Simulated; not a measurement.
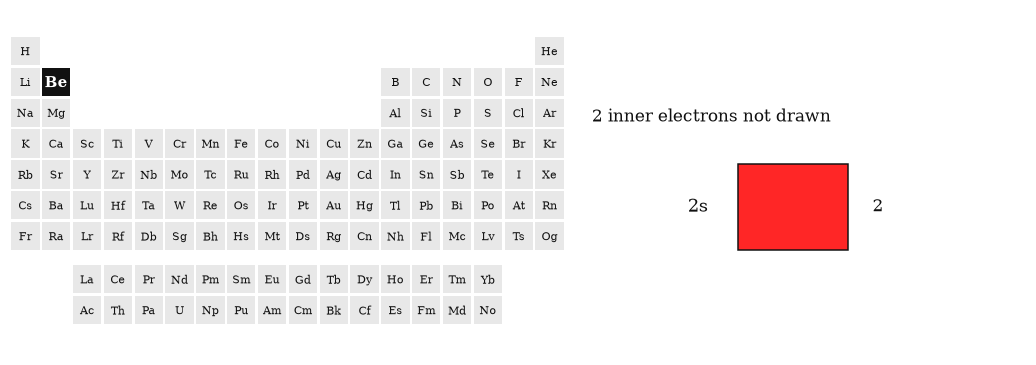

Figure 1. Left, the place of beryllium in the periodic table; right, the outer shells as the input fills them: a box for each of the 2l + 1 orbitals, shaded by the share of the shell that is filled, with the electron count at the right.

# Atomic calculation, with input and output: Be

The neutral beryllium atom in the configuration [He] 2s2. Computed at this level: non-relativistic Kohn-Sham, BP86, spin-polarised, spherical densities, point nucleus (the in-house radial solver).

## The input
```
Z 4
configuration [He] 2s2
relativity non-relativistic
functional b88,p86
spin polarised
nucleus point
```

Energies in input and log are in hartree, lengths in bohr.

The run was one of a batch that the task file lists, launched with:
```bash
python <driver script> task.json out
```

## Log
```
1s      1   1.0000          -3.91142233
2s      1   1.0000          -0.20959388
1s      2   1.0000          -3.91142233
2s      2   1.0000          -0.20959388
Etot -14.659442146970239
Ekin 14.584256505177244
Encl -33.66534929654138
Eh 7.1725199415783845
Exc -2.7508692971844892
err 4.008124463194302e-10
it 13
```

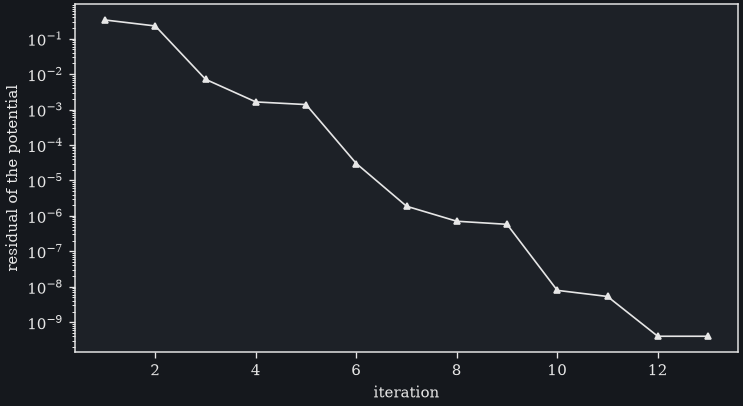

Figure 2. Convergence: residual of the potential against the iteration. The residual falls almost steadily, with no more than small rises or pauses. It goes from 0.34 to 4.0×10⁻¹⁰ in 13 steps.

## Orbitals

```
orbital  occupation  energy (eV)  ⟨r⟩ (bohr)  outer maximum (bohr)
1s down           1     −106.435      0.4201                 0.266
  1s up           1     −106.435      0.4201                 0.266
  2s up           1       −5.703       2.604                  2.04
2s down           1       −5.703       2.604                  2.04
```

## Slater integrals of the outer shells (hartree)

| integral | value |
| --- | --- |
| F0(2s,2s) | 0.3489 |
| F0(2s,1s) | 0.4922 |
| G0(2s,1s) | 0.0302 |
| F0(1s,1s) | 2.2529 |

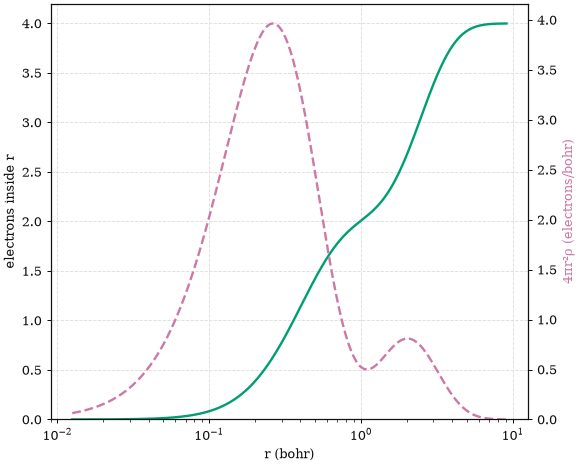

Figure 3. The number of electrons inside radius r (solid) and the radial density 4πr²ρ (dashed). The count levels off at 4 electrons. Half of them lie within 0.987 bohr, 90 % within 3.46 bohr and 99 % within 5.55 bohr. The radial density has a minimum at 1.10 bohr, where the count stands at 2.1; this parts the shells that the density resolves.

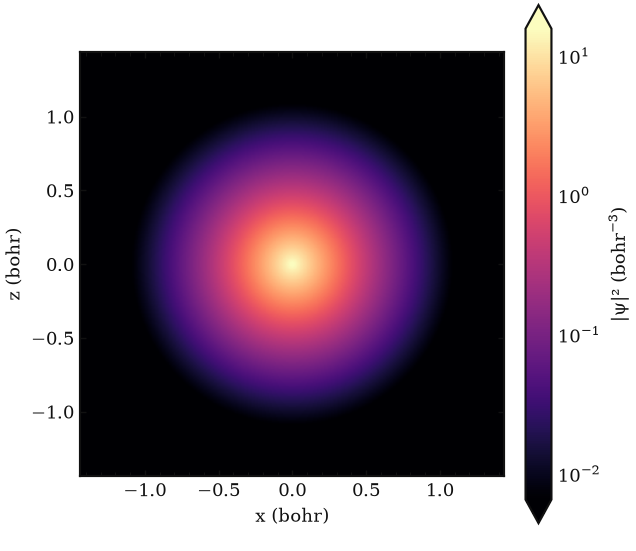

Figure 4. The 1s orbital. In the xz plane through the nucleus, the colour gives |ψ|² on a logarithmic scale. The radial function comes from the spherical calculation and is multiplied by a real spherical harmonic; the overall sign is chosen so that the largest lobe of P(r) is positive. It has no angular node and no radial node. The maximum of P² lies at 0.266 bohr, ⟨r⟩ = 0.420 bohr, 90 % of the charge lies within 0.758 bohr, and the eigenvalue is −106.4 eV, with 2 electrons in the shell.

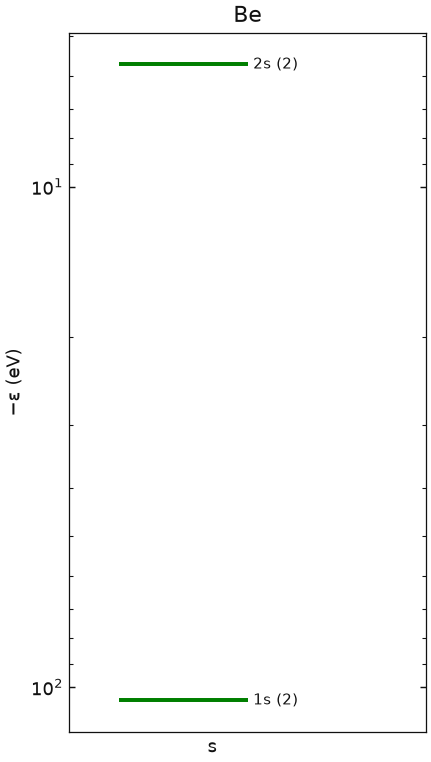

Figure 5. All occupied levels, on a logarithmic scale of binding energy, are drawn (occupations in brackets). The highest occupied level is 2s at −5.70 eV. From the top down the occupied levels run 2s (−5.70 eV), 1s (−106.4 eV). The measured ionisation energy (NIST) is 9.32 eV; minus the highest level, 5.70 eV, lies 39 % below it, as is usual for a semilocal functional, whose potential decays too fast.

## Summary

```
                       quantity                                                                 value
                        outcome                                                             converged
                   total energy                                                    −14.659442 hartree
                 kinetic energy                                                     14.584257 hartree
        electron–nucleus energy                                                    −33.665349 hartree
                 Hartree energy                                                      7.172520 hartree
    exchange–correlation energy                                                     −2.750869 hartree
radius at density 0.001 e/bohr³                                                             4.14 bohr
                 SCF iterations                                                                    13
                       hardware  1 thread of Arm Neoverse V2, 23 GiB of memory available, shared host
```

Cost: the run behind this took 0.05 s of wall time on one thread of Arm Neoverse V2. The machine was shared, so the time is rough.
